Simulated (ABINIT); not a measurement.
## Zr: workfunction calculation

Zr (slab, 5 atoms in the cell), computed with Kohn-Sham DFT of a periodic cell, PBE, JTH PAW PBE v2.0, no spin polarisation (ABINIT 10.8.3).

The structure derives from an entry of the Crystallography Open Database.

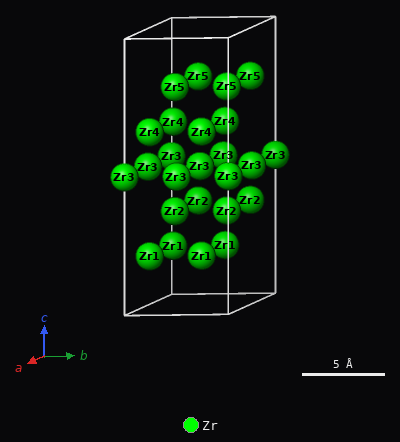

*The structure (spheres-only view of the 2 × 2 repeat of the cell, with the vacuum cut short, seen slightly off an axis; atoms are numbered from 1 in the order of the input). An atom can appear more than once, as a periodic image.*

### Input
```
# Pseudopotentials
pp_dirpath "./"
pseudos "Zr.GGA_PBE-JTH.xml"

# Structure
acell 3.1890515832 3.1890515832 25.4153988562 Angstrom
rprim
     1.0000000000     0.0000000000     0.0000000000
    -0.5000000000     0.8660254038     0.0000000000
     0.0000000000     0.0000000000     1.0000000000
ntypat 1
znucl 40
natom 5
typat 1 1 1 1 1
xcart
     1.5945257916     0.9205998950     7.5000000000
     0.0000000000     1.8411997900    10.1038497140
     0.0000000000     0.0000000000    12.7076994281
     1.5945257916     0.9205998950    15.3115491421
     0.0000000000     1.8411997900    17.9153988562 Angstrom
chkprim 0
chksymtnons 0
tolsym 1.0e-6

# Plane-wave basis
ecut 462.593566 eV
pawecutdg 34.0
pawxcdev 0

# k points
kptopt 1
ngkpt 10 10 1
nshiftk 1
shiftk 0.0 0.0 0.0

# Exchange and correlation
ixc 11

# Bands and occupations
nband 36
occopt 3
tsmear 0.00183747

# SCF cycle
nstep 120
tolvrs 1.0e-9

# Output
iomode 3
prtwf 0
prteig 0
prtebands 0
prtden 1
prtvha 1
prtvclmb 1
prtpot 1
```

Command:
```bash
mpirun --bind-to none -np 4 abinit run.abi > log 2>&1
```

### What the program printed
```
.Version 10.8.3 of ABINIT
 Symmetries : space group P-3 m 1 (#164); Bravais hP (primitive hexag.)
================================================================================
 Values of the parameters that define the memory need of the present run
     intxc =       0    ionmov =       0      iscf =      17    lmnmax =      18
     lnmax =       6     mgfft =     180  mpssoang =       3    mqgrid =   12607
     natom =       5  nloc_mem =       2    nspden =       1   nspinor =       1
    nsppol =       1      nsym =      12    n1xccc =       1    ntypat =       1
    occopt =       3   xclevel =       2
       mpw =        5105          nfft =      103680          nkpt =          14
Pmy_natom=         2
 PAW method is used; the additional fine FFT grid is defined by:
   mgfftf=       256    nfftf =    262144
================================================================================
================================================================================

--------------------------------------------------------------------------------
------------- Echo of variables that govern the present computation ------------
--------------------------------------------------------------------------------
 -outvars: echo values of preprocessed input variables --------
            acell      6.0264340936E+00  6.0264340936E+00  4.8028143219E+01 Bohr
              amu      9.12240000E+01
          chkprim           0
      chksymtnons           0
             ecut      1.70000000E+01 Hartree
              ixc          11
         kptrlatt       10    0    0      0   10    0      0    0    1
          kptrlen      6.02643409E+01
            natom           5
            nband          36
            ngfft          24      24     180
          ngfftdg          32      32     256
             nkpt          14
            nstep         120
             nsym          12
           ntypat           1
           occopt           3
        pawecutdg      3.40000000E+01 Hartree
         pawxcdev           0
        prtebands           0
           prteig           0
           prtpot           1
         prtvclmb           1
           prtvha           1
            prtwf           0
            rprim      1.0000000000E+00  0.0000000000E+00  0.0000000000E+00
                      -5.0000000000E-01  8.6602540380E-01  0.0000000000E+00
                       0.0000000000E+00  0.0000000000E+00  1.0000000000E+00
          spgroup         164
           tolsym      1.00000000E-06
           tolvrs      1.00000000E-09
           tsmear      1.83747000E-03 Hartree
            typat      1  1  1  1  1
           useylm           1
           xangst      1.5945257916E+00  9.2059989499E-01  7.5000000000E+00
                      -1.4435463391E-16  1.8411997900E+00  1.0103849714E+01
                      -5.9009308240E-17 -3.9904725859E-11  1.2707699428E+01
                       1.5945257916E+00  9.2059989499E-01  1.5311549142E+01
                      -1.4435463391E-16  1.8411997900E+00  1.7915398856E+01
            xcart      3.0132170468E+00  1.7396816731E+00  1.4172945944E+01
                      -2.7279072309E-16  3.4793633462E+00  1.9093508777E+01
                      -1.1151143145E-16 -7.5409003002E-11  2.4014071609E+01
                       3.0132170468E+00  1.7396816731E+00  2.8934634442E+01
                      -2.7279072309E-16  3.4793633462E+00  3.3855197275E+01
             xred      6.6666666666E-01  3.3333333332E-01  2.9509668695E-01
                       3.3333333333E-01  6.6666666665E-01  3.9754834348E-01
                      -7.2244247621E-12 -1.4448812517E-11  5.0000000000E-01
                       6.6666666666E-01  3.3333333332E-01  6.0245165652E-01
                       3.3333333333E-01  6.6666666665E-01  7.0490331305E-01
            znucl       40.00000

================================================================================

 chkinp: Checking input parameters for consistency.

================================================================================
== DATASET  1 ==================================================================

--- !DatasetInfo
iteration_state: {dtset: 1, }
dimensions: {natom: 5, nkpt: 14, mband: 36, nsppol: 1, nspinor: 1, nspden: 1, mpw: 5105, }
cutoff_energies: {ecut:  17.0, pawecutdg:  34.0, }
electrons: {nelect:   6.00000000E+01, charge:   0.00000000E+00, occopt:   3.00000000E+00, tsmear:   1.83747000E-03, }
meta: {optdriver: 0, ionmov: 0, optcell: 0, iscf: 17, paral_kgb: 0, }
...

 Exchange-correlation functional for the present dataset will be:
  GGA: Perdew-Burke-Ernzerhof functional - ixc=11
  J.P.Perdew, K.Burke, M.Ernzerhof, PRL 77, 3865 (1996)

 Real(R)+Recip(G) space primitive vectors, cartesian coordinates (Bohr,Bohr^-1):
 R(1)=  6.0264341  0.0000000  0.0000000  G(1)=  0.1659356  0.0958030  0.0000000
 R(2)= -3.0132170  5.2190450  0.0000000  G(2)=  0.0000000  0.1916059  0.0000000
 R(3)=  0.0000000  0.0000000 48.0281432  G(3)=  0.0000000  0.0000000  0.0208211
 Unit cell volume ucvol=  1.5105922E+03 bohr^3
 Angles (23,13,12)=  9.00000000E+01  9.00000000E+01  1.20000000E+02 degrees

 Coarse grid specifications (used for wave-functions):

 getcut: wavevector=  0.0000  0.0000  0.0000  ngfft=  24  24 180
         ecut(hartree)=     17.000   => boxcut(ratio)=   2.01924

 Fine grid specifications (used for densities):

 getcut: wavevector=  0.0000  0.0000  0.0000  ngfft=  32  32 256
         ecut(hartree)=     34.000   => boxcut(ratio)=   2.02295

--- Pseudopotential description ------------------------------------------------
- pspini: atom type   1  psp file is ./Zr.GGA_PBE-JTH.xml
 Pseudopotential format is: paw10
 basis_size (lnmax)=  6 (lmn_size= 18), orbitals=   0   0   1   1   2   2
 Spheres core radius: rc_sph= 2.22030268
 Shapefunction is BESSEL type: shapef(r,l)=aa(1,l)*jl(q(1,l)*r)+aa(2,l)*jl(q(2,l)*r)
 Radius for shape functions =  2.22030268
 Compensation charge density is not taken into account in XC energy/potential

   4.67982403E+03                                ecore*ucvol(ha*bohr**3)
--------------------------------------------------------------------------------

================================================================================

--- !BeginCycle
iteration_state: {dtset: 1, }
solver: {iscf: 17, nstep: 120, nline: 4, wfoptalg: 10, }
tolerances: {tolvrs: 1.00E-09, }
...

     iter   Etot(hartree)      deltaE(h)  residm     nres2
 ETOT  1  -237.29867354995    -2.373E+02 1.549E-01 1.421E+01
 ETOT  2  -237.54162179762    -2.429E-01 1.791E-02 1.031E+01
 ETOT  3  -237.52050948344     2.111E-02 6.937E-03 4.918E+00
 ETOT  4  -237.48912830330     3.138E-02 1.519E-03 1.055E+00
 ETOT  5  -237.48518419306     3.944E-03 9.456E-04 1.346E-01
 ETOT  6  -237.48422530931     9.589E-04 5.125E-04 3.856E-02
 ETOT  7  -237.48393521237     2.901E-04 5.016E-04 2.126E-02
 ETOT  8  -237.48367674440     2.585E-04 3.775E-04 7.953E-03
 ETOT  9  -237.48344735182     2.294E-04 3.443E-04 5.560E-03
 ETOT 10  -237.48328788596     1.595E-04 3.313E-04 3.213E-03
 ETOT 11  -237.48316043599     1.274E-04 3.840E-04 2.443E-03
 ETOT 12  -237.48291641544     2.440E-04 4.154E-04 1.558E-03
 ETOT 13  -237.48273791959     1.785E-04 2.626E-04 1.204E-03
 ETOT 14  -237.48258283732     1.551E-04 2.746E-04 9.648E-04
 ETOT 15  -237.48248966264     9.317E-05 1.790E-04 8.289E-04
 ETOT 16  -237.48235873387     1.309E-04 1.209E-04 6.538E-04
 ETOT 17  -237.48231226434     4.647E-05 5.246E-05 5.929E-04
 ETOT 18  -237.48224576175     6.650E-05 7.627E-05 5.039E-04
 ETOT 19  -237.48214237566     1.034E-04 4.451E-05 3.527E-04
 ETOT 20  -237.48201198525     1.304E-04 5.800E-05 1.173E-04
 ETOT 21  -237.48200982077     2.164E-06 3.304E-05 7.719E-05
 ETOT 22  -237.48204731446    -3.749E-05 3.874E-05 8.878E-06
 ETOT 23  -237.48206443867    -1.712E-05 1.739E-05 1.087E-06
 ETOT 24  -237.48206424730     1.914E-07 2.500E-05 1.103E-06
 ETOT 25  -237.48206653857    -2.291E-06 6.810E-06 2.083E-07
 ETOT 26  -237.48206643979     9.878E-08 1.594E-05 2.157E-07
 ETOT 27  -237.48206722197    -7.822E-07 3.638E-06 1.016E-08
 ETOT 28  -237.48206721989     2.073E-09 1.004E-05 9.417E-09
 ETOT 29  -237.48206723324    -1.335E-08 1.963E-06 4.806E-09
 ETOT 30  -237.48206724065    -7.408E-09 6.260E-06 2.591E-09
 ETOT 31  -237.48206723997     6.792E-10 1.127E-06 2.547E-09
 ETOT 32  -237.48206724656    -6.584E-09 3.886E-06 5.283E-10

 At SCF step   32       nres2   =  5.28E-10 < tolvrs=  1.00E-09 =>converged.

 Cartesian components of stress tensor (hartree/bohr^3)
  sigma(1 1)=  3.32974524E-05  sigma(3 2)=  0.00000000E+00
  sigma(2 2)=  3.32974524E-05  sigma(3 1)=  0.00000000E+00
  sigma(3 3)=  4.18517964E-05  sigma(2 1)=  0.00000000E+00

--- !ResultsGS
iteration_state: {dtset: 1, }
comment   : Summary of ground state results
lattice_vectors:
- [  6.0264341,   0.0000000,   0.0000000, ]
- [ -3.0132170,   5.2190450,   0.0000000, ]
- [  0.0000000,   0.0000000,  48.0281432, ]
lattice_lengths: [   6.02643,    6.02643,   48.02814, ]
lattice_angles: [ 90.000,  90.000, 120.000, ] # degrees, (23, 13, 12)
lattice_volume:   1.5105922E+03
convergence: {deltae: -6.584E-09, res2:  5.283E-10, residm:  3.886E-06, diffor: null, }
etotal    :  -2.37482067E+02
entropy   :   0.00000000E+00
fermie    :   1.40708324E-01
cartesian_stress_tensor: # hartree/bohr^3
- [  3.32974524E-05,   0.00000000E+00,   0.00000000E+00, ]
- [  0.00000000E+00,   3.32974524E-05,   0.00000000E+00, ]
- [  0.00000000E+00,   0.00000000E+00,   4.18517964E-05, ]
pressure_GPa:  -1.0635E+00
xred      :
- [  6.6667E-01,   3.3333E-01,   2.9510E-01, Zr]
- [  3.3333E-01,   6.6667E-01,   3.9755E-01, Zr]
- [ -7.2244E-12,  -1.4449E-11,   5.0000E-01, Zr]
- [  6.6667E-01,   3.3333E-01,   6.0245E-01, Zr]
- [  3.3333E-01,   6.6667E-01,   7.0490E-01, Zr]
cartesian_forces: # hartree/bohr
- [ -3.79784862E-29,   9.02871909E-30,   7.20083386E-03, ]
- [  1.78722288E-29,  -2.32167062E-29,  -8.40527661E-03, ]
- [  6.70208580E-30,   9.02871909E-30,  -0.00000000E+00, ]
- [  6.70208580E-30,   2.19268892E-29,   8.40527661E-03, ]
- [  6.70208580E-30,  -1.67676212E-29,  -7.20083386E-03, ]
force_length_stats: {min:   1.12443640E-29, max:   8.40527661E-03, mean:   6.24244419E-03, }
...

 Integrated electronic density in atomic spheres:
 ------------------------------------------------
 Atom  Sphere_radius  Integrated_density
    1        2.22030          9.03074744
    2        2.22030          9.03082351
    3        2.22030          9.04301620
    4        2.22030          9.03082351
    5        2.22030          9.03074744

================================================================================

 ----iterations are completed or convergence reached----

 Mean square residual over all n,k,spin=   12.282E-09; max=  38.863E-07
 reduced coordinates (array xred) for    5 atoms
       0.666666666659      0.333333333319      0.295096686951
       0.333333333326      0.666666666652      0.397548343475
      -0.000000000007     -0.000000000014      0.500000000000
       0.666666666659      0.333333333319      0.602451656525
       0.333333333326      0.666666666652      0.704903313049
 rms dE/dt=  1.9410E-01; max dE/dt=  4.0369E-01; dE/dt below (all hartree)
    1       0.000000000000     -0.000000000000     -0.345842679824
    2      -0.000000000000      0.000000000000      0.403689828750
    3       0.000000000000      0.000000000000      0.000000000000
    4       0.000000000000     -0.000000000000     -0.403689828750
    5       0.000000000000      0.000000000000      0.345842679824

 cartesian coordinates (angstrom) at end:
    1      1.59452579160000     0.92059989498670     7.50000000000000
    2     -0.00000000000000     1.84119979001330    10.10384971405000
    3     -0.00000000000000    -0.00000000003990    12.70769942810000
    4      1.59452579160000     0.92059989498670    15.31154914214999
    5     -0.00000000000000     1.84119979001330    17.91539885619999

 cartesian forces (hartree/bohr) at end:
    1     -0.00000000000000     0.00000000000000     0.00720083385792
    2      0.00000000000000    -0.00000000000000    -0.00840527660854
    3      0.00000000000000     0.00000000000000    -0.00000000000000
    4      0.00000000000000     0.00000000000000     0.00840527660854
    5      0.00000000000000    -0.00000000000000    -0.00720083385792
 frms,max,avg= 4.0414632E-03 8.4052766E-03   0.000E+00  0.000E+00  0.000E+00 h/b

 cartesian forces (eV/Angstrom) at end:
    1     -0.00000000000000     0.00000000000000     0.37028176477899
    2      0.00000000000000    -0.00000000000000    -0.43221670121488
    3      0.00000000000000     0.00000000000000    -0.00000000000000
    4      0.00000000000000     0.00000000000000     0.43221670121488
    5      0.00000000000000    -0.00000000000000    -0.37028176477899
 frms,max,avg= 2.0782039E-01 4.3221670E-01   0.000E+00  0.000E+00  0.000E+00 e/A
 length scales=  6.026434093641  6.026434093641 48.028143218928 bohr
              =  3.189051583200  3.189051583200 25.415398856200 angstroms
 Fermi (or HOMO) energy (hartree) =   0.14071   Average Vxc (hartree)=  -0.24169
 Eigenvalues (hartree) for nkpt=  14  k points:
 kpt#   1, nband= 36, wtk=  0.01000, kpt=  0.0000  0.0000  0.0000 (reduced coord)
  -1.65907   -1.65907   -1.64785   -1.64653   -1.64370   -0.86029   -0.85798   -0.84773
  -0.83640   -0.83617   -0.83617   -0.83616   -0.83616   -0.82564   -0.82559   -0.82559
  -0.82441   -0.82441   -0.82201   -0.82201   -0.05553   -0.03312   -0.00456    0.01901
   0.02969    0.13594    0.13761    0.15165    0.15639    0.16918    0.17158    0.17158
   0.17457    0.17638    0.17638    0.17966
      occupation numbers for kpt#   1
   2.00000    2.00000    2.00000    2.00000    2.00000    2.00000    2.00000    2.00000
   2.00000    2.00000    2.00000    2.00000    2.00000    2.00000    2.00000    2.00000
   2.00000    2.00000    2.00000    2.00000    2.00000    2.00000    2.00000    2.00000
   2.00000    1.86123    1.68812    0.00517    0.00039    0.00000    0.00000    0.00000
   0.00000    0.00000    0.00000    0.00000
 prteigrs : prtvol=0 or 1, do not print more k-points.

--- !EnergyTerms
iteration_state     : {dtset: 1, }
comment             : Components of total free energy in Hartree
kinetic             :  6.06060934766658E+01
hartree             :  7.31562223649447E+02
xc                  : -3.37209926659919E+01
Ewald energy        :  5.20029790015178E+02
psp_core            :  3.09800612173419E+00
local_psp           : -1.57424103419173E+03
PAW spherical_terms :  5.51863972154002E+01
internal            : -2.37479516379296E+02
'-kT*entropy'       : -2.52573229934010E-03
total_energy        : -2.37482042111595E+02
total_energy_eV     : -6.46221557438294E+03
...

--- !EnergyTermsDC
iteration_state     : {dtset: 1, }
comment             : '"Double-counting" decomposition of free energy'
band_energy         : -4.00976709680169E+01
Ewald energy        :  5.20029790015178E+02
psp_core            :  3.09800612173419E+00
xc_dc               : -7.27093954964077E+02
PAW spherical_terms :  6.58428828092430E+00
internal            : -2.37479541514257E+02
'-kT*entropy'       : -2.52573229934010E-03
total_energy_dc     : -2.37482067246556E+02
total_energy_dc_eV  : -6.46221625834007E+03
...

--- !EnergyTermsWithPAWCore
iteration_state     : {dtset: 1, }
comment             : 'Components of total free energy, including PAW core contributions'
Total energy        : -1.79939251077507E+04
Total energy DC     : -1.79939251328857E+04
Total energy (eV)   : -4.89639646188260E+05
Total energy DC (eV): -4.89639646872217E+05
...

 Cartesian components of stress tensor (hartree/bohr^3)
  sigma(1 1)=  3.32974524E-05  sigma(3 2)=  0.00000000E+00
  sigma(2 2)=  3.32974524E-05  sigma(3 1)=  0.00000000E+00
  sigma(3 3)=  4.18517964E-05  sigma(2 1)=  0.00000000E+00

-Cartesian components of stress tensor (GPa)         [Pressure= -1.0635E+00 GPa]
- sigma(1 1)=  9.79644873E-01  sigma(3 2)=  0.00000000E+00
- sigma(2 2)=  9.79644870E-01  sigma(3 1)=  0.00000000E+00
- sigma(3 3)=  1.23132236E+00  sigma(2 1)=  0.00000000E+00

== END DATASET(S) ==============================================================
================================================================================

 -outvars: echo values of variables after computation  --------
            acell      6.0264340936E+00  6.0264340936E+00  4.8028143219E+01 Bohr
           etotal     -2.3748206725E+02
            fcart     -3.7978486185E-29  9.0287190913E-30  7.2008338579E-03
                       1.7872228793E-29 -2.3216706235E-29 -8.4052766085E-03
                       6.7020857973E-30  9.0287190913E-30 -0.0000000000E+00
                       6.7020857973E-30  2.1926889222E-29  8.4052766085E-03
                       6.7020857973E-30 -1.6767621170E-29 -7.2008338579E-03
            rprim      1.0000000000E+00  0.0000000000E+00  0.0000000000E+00
                      -5.0000000000E-01  8.6602540380E-01  0.0000000000E+00
                       0.0000000000E+00  0.0000000000E+00  1.0000000000E+00
           strten      3.3297452432E-05  3.3297452357E-05  4.1851796429E-05
                       0.0000000000E+00  0.0000000000E+00  0.0000000000E+00
           xangst      1.5945257916E+00  9.2059989499E-01  7.5000000000E+00
                      -1.4435463391E-16  1.8411997900E+00  1.0103849714E+01
                      -5.9009308240E-17 -3.9904725859E-11  1.2707699428E+01
                       1.5945257916E+00  9.2059989499E-01  1.5311549142E+01
                      -1.4435463391E-16  1.8411997900E+00  1.7915398856E+01
             xred      6.6666666666E-01  3.3333333332E-01  2.9509668695E-01
                       3.3333333333E-01  6.6666666665E-01  3.9754834348E-01
                      -7.2244247621E-12 -1.4448812517E-11  5.0000000000E-01
                       6.6666666666E-01  3.3333333332E-01  6.0245165652E-01
                       3.3333333333E-01  6.6666666665E-01  7.0490331305E-01
 Calculation completed.
```

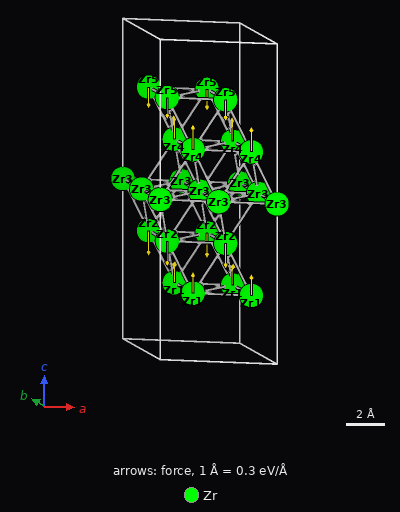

*Forces on the atoms as yellow arrows (ball-and-stick view of the 2 × 2 repeat of the cell, with the vacuum cut short, seen slightly off an axis; atoms are numbered from 1 in the order of the input).*

The largest act on Zr2, Zr4 (0.43 eV/Å); Zr1, Zr5 (0.37 eV/Å). The geometry is not a stationary point of this energy.

### Key numbers

| quantity | value |
| --- | --- |
| outcome | converged |
| electrons treated | 60 |
| free energy | −6462.2163 eV |
| work function | 4.28 eV |
| Fermi energy | 3.829 eV |
| gap on the k-point mesh | none (metallic) |
| largest force (length of the vector) | 0.432 eV/Å |
| hardware | 4 threads of Arm Neoverse V1, 24 GiB of memory available, shared host |
| wall time | 1.7 min (CPU time 6.8 min) |
| peak memory | 0.72 GiB |
